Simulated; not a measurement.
# Run report: N2, geometry relaxation

N2, computed with RKS PBE0-D4/def2-TZVP.

Figures and captions count atoms from 1; the log counts them from 0 in places.

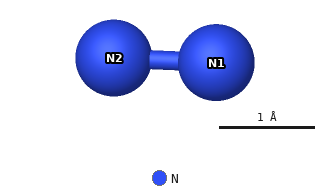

Fig. 1: The input geometry (ball-and-stick view, seen at a tilt; atoms are numbered from 1 in the order of the input). Bond lengths as drawn: N–N 1.09 Å.

## Input file
```yaml
crystal:
  periodic: [false, false, false]
  atoms:
    - {symbol: N, position_ang: [0.233417, -0.226870, -2.459209]}
    - {symbol: N, position_ang: [0.960306, -0.100502, -3.260603]}
basis:
  gaussian: {orbitals: def2-TZVP}
hamiltonian: {xc: pbe0, dispersion: d4}
relax: {f_tol: 0.005, max_steps: 200}
```

Hardware: 4 threads of AMD EPYC, 63 GiB of memory available, shared host.

Launch command:
```bash
dft run in.yaml --threads 4 --pin off --events-out ev --progress --plain --max-ram 9574MiB
```

## The program's output
```
Functional definition: PBE0
  name "PBE0"
  cite "Adamo & Barone, J. Chem. Phys. 110, 6158 (1999) doi:10.1063/1.478522"
  cite "Perdew, Burke & Ernzerhof, Phys. Rev. Lett. 77, 3865 (1996) doi:10.1103/PhysRevLett.77.3865"
  parent pbe
  parameter a = 0.25
  parameter kappa = 0.804
  parameter beta = 0.06672455060314922
  exchange = (1 - a)*pbe_x(kappa = kappa, mu = beta*pi^2/3) + a*exact_x
  correlation = pbe_c(beta = beta)
310 factors; their error is unknown
mean field evaluation 1: about -2977.2099 eV, gradient 2.3e1 eV
mean field evaluation 2: about -2977.7435 eV, gradient 1.5e1 eV
mean field evaluation 4: about -2978.1695 eV, gradient 6.8e-2 eV
mean field evaluation 8: about -2978.1854 eV, gradient 3.4e-3 eV
mean field -2978.18540409 eV, -109.4462949137 hartree, gradient 3.8e-6 eV, S^2 0.000000; 0 other end points of the search recorded, 0 dependent functions left out
the calculation of the forces begins
reference -2978.18541981 eV, -109.4462954914 hartree; 7, 7 occupied and 55, 55 virtual orbitals, 310 factors
relax step   1: F+E_penalty+E_count = -2978.19339335 eV  Δ(F+E_penalty+E_count) = +0.000e0 eV  max|allowed force component| = 2.129e-2 eV/Å  Δτ_max = 0.0000 Å  (22 SCF iters, accepted)
these checks for a lower state are left out or cut short: starts, cluster_reference, orbital_swaps, neighbouring_geometries, increment
310 factors; their error is unknown
mean field evaluation 16: about -2978.1853 eV, gradient 2.5e-1 eV
mean field -2978.18540664 eV, -109.4462950073 hartree, gradient 4.7e-6 eV, S^2 0.000000; 0 other end points of the search recorded, 0 dependent functions left out
the calculation of the forces begins
reference -2978.18542236 eV, -109.4462955851 hartree; 7, 7 occupied and 55, 55 virtual orbitals, 310 factors
relax step   2: F+E_penalty+E_count = -2978.19339589 eV  Δ(F+E_penalty+E_count) = -2.543e-6 eV  max|allowed force component| = 3.959e-3 eV/Å  Δτ_max = 0.0001 Å  (28 SCF iters, accepted)
310 factors; their error is unknown
mean field evaluation 32: about -2978.1695 eV, gradient 6.8e-2 eV
mean field -2978.18540664 eV, -109.4462950073 hartree, gradient 4.7e-6 eV, S^2 0.000000; 1 other end points of the search recorded, 0 dependent functions left out
the calculation of the forces begins
reference -2978.18542236 eV, -109.4462955851 hartree; 7, 7 occupied and 55, 55 virtual orbitals, 310 factors
Total energy: -2978.19341161 eV, -109.4465891847 hartree
Atom 0 at     0.233345    -0.226883    -2.459130 Å, force     0.003591     0.000624    -0.003959 eV/Å
Atom 1 at     0.960378    -0.100489    -3.260682 Å, force    -0.003591    -0.000624     0.003959 eV/Å
Dipole moment:     0.000000     0.000000     0.000000 e Å
```

## Trajectory as extended XYZ (Å, eV, eV/Å), 2 frames, from step=1 to step=2
```
2
Properties=species:S:1:pos:R:3:forces:R:3 step=1 energy=-2978.19339
N     0.2334   -0.2269   -2.4592   -0.0193  -0.0034   0.0213
N     0.9603   -0.1005   -3.2606    0.0193   0.0034  -0.0213
2
Properties=species:S:1:pos:R:3:forces:R:3 step=2 energy=-2978.19340
N     0.2333   -0.2269   -2.4591    0.0036   0.0006  -0.0040
N     0.9604   -0.1005   -3.2607   -0.0036  -0.0006   0.0040
```

## Results in brief

- outcome: converged
- total energy: −2978.1934 eV
- mean-field energy: −2978.1854 eV
- dispersion energy: −0.0080 eV
- SCF solution under orbital rotations: stable
- largest force (length of the vector) at the end: 0.005 eV/Å
- dipole moment: 0.00 D
- wall time: 0.8 s (CPU time 2.3 s)
- peak memory: 0.44 GiB
